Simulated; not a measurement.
GaP: single-point calculation

GaP (P6₃mc, 4 atoms in the cell), computed with DFT r2SCAN, scalar-relativistic, plane waves, PAW, no spin polarisation.

The structure derives from a Materials Project entry. It belongs to a series of runs on one base structure; here: structure listed in a database for this formula (P6_3mc, No. 186). Figures and captions count atoms from 1; the log counts them from 0 in places.

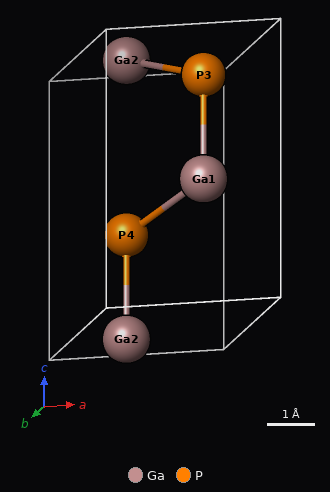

**Figure 1.** The structure (ball-and-stick view of the cell of the calculation, seen at an oblique angle; atoms are numbered from 1 in the order of the input). Near neighbours in the crystal (not all of them lie inside the picture): Ga has 4 P at 2.36 to 2.37 Å; P has 4 Ga at 2.36 to 2.37 Å.

## Input file
```yaml
crystal:
  lattice:
    - [3.8417188846, 0.0, 0.0]
    - [-1.9208594423, 3.3270261483, 0.0]
    - [0.0, 0.0, 6.33293273]
  atoms:
    - { symbol: Ga, position: [0.66666667, 0.33333333, 0.50005449] }
    - { symbol: Ga, position: [0.33333333, 0.66666667, 5.449e-05] }
    - { symbol: P, position: [0.66666667, 0.33333333, 0.87394551] }
    - { symbol: P, position: [0.33333333, 0.66666667, 0.37394551] }
basis:
  ecutwfc: 500
kpoints:
  mp_grid: { grid: [6, 6, 4] }
hamiltonian:
  xc: r2scan
scf:
  occupations: { method: gaussian, width: 0.1 }
  lower_state_search: "off"
output:
  forces: true
  stress: true
  eigenvalues: true
```

Launch command:
```bash
dft run input.yaml --threads 1 --pin off --max-ram 3072MiB --backend cpu --events-out ev --progress --plain --runs-dir out
```

## What the program printed
```
Engine: dft, aarch64-unknown-linux-gnu
Pseudopotentials: kind: paw
Pseudopotential: Ga, paw, valence charge 13, recommended cutoff 500 eV (meta_gga), Ga.paw
Pseudopotential: P, paw, valence charge 5, recommended cutoff 500 eV (meta_gga), P.paw
Functional definition: r2SCAN
  parameter k0 = 0.174
  parameter k1 = 0.065
  parameter a1 = 4.9479
  exchange = r2scan_x(k0 = k0, k1 = k1, a1 = a1)
  correlation = r2scan_c
Crystal: 4 atoms, lattice volume = 80.944 Å³
Basis set: ecut = 500 eV, 2033 PW (Γ), exchange–correlation on 120×120×192 points (64 copies of the dense FFT grid, shifted against one another)
Bands: 22, of which v1, the nominal top of the filled ones, is band 18 counted from 1 (17 counted from 0)
Symmetry: 12 space group operations
Space group: P63mc (ITA 186), of the structure as read, at distance tolerance 4.3e-5 Å
k-points: 21 of 144 (time reversal used)
Non-local potential: Ga, projectors of the file, l = 0: 2, l = 1: 2, l = 2: 3, l = 3: 1
Non-local potential: P, projectors of the file, l = 0: 2, l = 1: 2, l = 2: 2
PAW form: soft (Blöchl's): semilocal exchange-correlation on the pseudo side does not see the compensation charge
PAW frozen core: Ga, regenerated for the run's functional (the file was generated under x = pbe(κ = 0.804, μ = 0.2195149727645171), c = pbe(β = 0.06672455060314922))
PAW frozen core: P, regenerated for the run's functional (the file was generated under x = pbe(κ = 0.804, μ = 0.2195149727645171), c = pbe(β = 0.06672455060314922))
PAW one-centre angular grid: Ga, 590 points (default); XC on 160 Gauss nodes
PAW one-centre angular grid: P, 302 points (default); XC on 160 Gauss nodes
Initial density: superposition of atomic densities (neutral atoms: chi_scale 0, normalization atom), corrected by the library's trained network
Initial wavefunctions: pseudopotential atomic-orbital guess
Functional: x = r2scan, c = r2scan; τ floored in thin density (d = 2e-4 eV/Å³)
SCF iter   1: F=-9100.880557 eV  HF=-9100.897027 eV  |F-HF|=1.65e-2  |Δ(HF+E_count)|=         —  Δρ=8.89e-3  dr2=3.71e-2  dr2_τ=1.49e-2  ethr=1.77e-3  ⟨swp⟩=6.0  Hψ=2353  notcnv=0
preconditioner: auto → Resta (q_TF=auto, 2.384 Å⁻¹)  ε∞=3.8  [insulator: Δε(μ)=1.655 eV  Ē_g=14.738 eV  σ=0.100 eV  W_gap=1.00  n_scr=22 (ndim 8)  ℏωp=24.8 eV  f_vac=0.022  D(μ)=0.00/eV (n_scr^D=0)  ε∞_Penn≈3.8]
SCF iter   2: F=-9100.913245 eV  HF=-9100.916259 eV  |F-HF|=3.01e-3  |Δ(HF+E_count)|=   1.92e-2  Δρ=2.19e-3  dr2=2.17e-3  dr2_τ=1.90e-4  ethr=1.03e-4  ⟨swp⟩=2.0  Hψ=1176  notcnv=0
SCF iter   3: F=-9100.915277 eV  HF=-9100.915180 eV  |F-HF|=9.73e-5  |Δ(HF+E_count)|=   1.08e-3  Δρ=2.00e-3  dr2=1.34e-3  dr2_τ=2.40e-5  ethr=6.01e-6  ⟨swp⟩=2.0  Hψ=922  notcnv=0
SCF iter   4: F=-9100.915343 eV  HF=-9100.915331 eV  |F-HF|=1.14e-5  |Δ(HF+E_count)|=   1.51e-4  Δρ=2.89e-4  dr2=3.93e-5  dr2_τ=1.65e-6  ethr=3.71e-6  ⟨swp⟩=1.0  Hψ=546  notcnv=0
SCF iter   5: F=-9100.915350 eV  HF=-9100.915348 eV  |F-HF|=1.95e-6  |Δ(HF+E_count)|=   1.70e-5  Δρ=5.57e-5  dr2=2.01e-6  dr2_τ=2.23e-7  ethr=1.09e-7  ⟨swp⟩=2.0  Hψ=600  notcnv=0
SCF iter   6: F=-9100.915350 eV  HF=-9100.915350 eV  |F-HF|=4.07e-9  |Δ(HF+E_count)|=   2.16e-6  Δρ=7.29e-6  dr2=6.68e-8  dr2_τ=1.01e-9  ethr=2.78e-10  ⟨swp⟩=5.8  Hψ=2626  notcnv=0
SCF 1 converged in 6 iterations: F = -9100.915350 eV  dr2 = 6.68e-8
  greatest PAW one-centre occupation: 0.993 electrons in one spin orbital (limit 2), on the Ga atom at site 1 (counted from 0), in its partial waves of l = 2
SCF converged after 6 iterations
Free energy (F): -9100.915350 eV
Harris-Foulkes:  -9100.915350 eV  (|F-HF|=4.07e-9)
Internal energy: -9100.915350 eV  (E = F + TS)
E sigma→0 (E₀):  -9100.915350 eV
Fermi energy:    7.879732 eV
--- Per-component energies (eV) ---
  E_band       = -135.194432
  E_kinetic    = 371.092671
  E_local      = -4410.244556  (includes V_loc(G=0)·N_el)
  E_nonlocal   = 921.023327
  E_hartree    = 2043.438151
  E_xc         = -241.983638
  E_vxc        = -249.656626  (∫ρ·V_xc dr)
  E_paw        = -5159.817038  (= ΣΔE_a)
  E_vpaw       = -866.313338  (= ΣTr[D̂ρ^β])
  E_aug_tail   = -0.000085  (compensation charges beyond the density's cutoff)
  E_vtau       = 12.016275  (kinetic-family band-sum trace: ∫τ·v_τ [+ j·A + Jᵃ·Aᵃ] dr)
  E_ewald      = -2622.936358
  E_core_change = -1.487824  (= ΣΔE_core)
  E_smearing   = -0.000000  (= −TS)
  E_closure    = -0.000000  (closes the sum)
  Σ components = -9100.915350   (vs F -9100.915350, Δ=0.00e0)
--- Forces (eV/Å), atoms counted from 1 ---
  atom   1  Ga     0.00000000     0.00000000     0.00356535
  atom   2  Ga     0.00000000    -0.00000000     0.00356535
  atom   3  P      0.00000000     0.00000000    -0.00362427
  atom   4  P      0.00000000    -0.00000000    -0.00362427
  max |Σ_I F_I| component: 1.18e-4 eV/Å
--- Stress (GPa, compression-positive) ---
        0.116534       0.000000       0.000000
        0.000000       0.116534       0.000000
        0.000000       0.000000       0.060266
  P = ⅓ Tr σ = 0.0978 GPa (0.978 kbar)
--- Band table (eV; the first three rows and the last of 21) ---
  k-point 0: bands = ["-8.1851", "-8.0906", "-8.0851", "-8.0851", "-8.0689", "-8.0689", "-7.9882", "-7.9882", "-7.9674", "-7.9674", "-6.1327", "-3.9847", "0.0354", "5.7071", "5.7071", "6.8191", "7.0100", "7.0100", "8.7455", "9.3879", "10.9284", "10.9284"]
  k-point 1: bands = ["-8.1725", "-8.1062", "-8.0832", "-8.0832", "-8.0717", "-8.0717", "-7.9847", "-7.9847", "-7.9701", "-7.9701", "-5.9215", "-4.4916", "0.9299", "5.2035", "5.8612", "5.8612", "6.7686", "6.7686", "8.9529", "10.1842", "11.1500", "11.1500"]
  k-point 2: bands = ["-8.1408", "-8.1408", "-8.0780", "-8.0780", "-8.0780", "-8.0780", "-7.9770", "-7.9770", "-7.9770", "-7.9770", "-5.3235", "-5.3235", "2.8886", "2.8886", "6.2739", "6.2739", "6.2739", "6.2739", "9.5441", "9.5441", "11.7313", "11.7313"]
  k-point 20: bands = ["-8.1974", "-8.1974", "-8.0466", "-8.0466", "-8.0434", "-8.0434", "-7.9817", "-7.9817", "-7.9804", "-7.9804", "-3.2172", "-3.2172", "0.1113", "0.1113", "2.8995", "2.8995", "5.1787", "5.1787", "9.8254", "9.8254", "12.1382", "12.1382"]
```

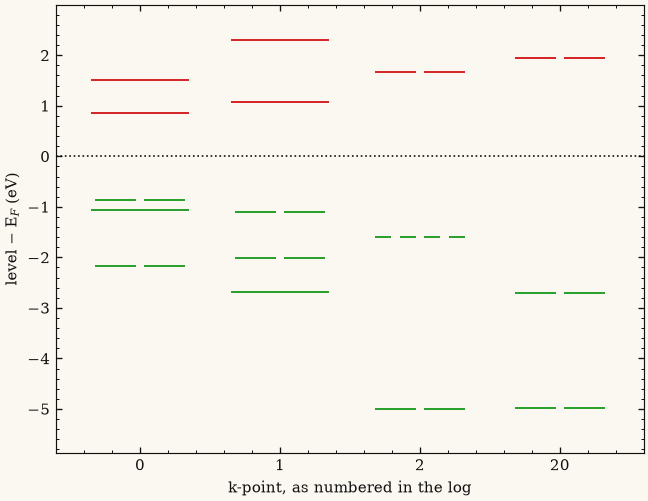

**Figure 2.** Kohn–Sham levels near the Fermi level (dotted) at the few k-points that the log prints; levels within 0.02 eV of each other stand side by side. Among these points the highest filled and lowest empty levels are 1.74 eV apart, which is the gap on the mesh.

## Key numbers

| quantity | value |
| --- | --- |
| outcome | converged |
| space group (tolerance 0.01 Å) | P6₃mc (186) |
| electrons treated | 36 |
| free energy | −9100.9154 eV |
| Fermi energy | 7.880 eV |
| gap on the k-point mesh | 1.74 eV |
| pressure | 0.10 GPa |
| largest force (length of the vector) | 0.004 eV/Å |
| hardware | 1 thread of Arm Neoverse V2, 24 GiB of memory available, shared host |
| wall time | 10 s |
| peak memory | 0.47 GiB |
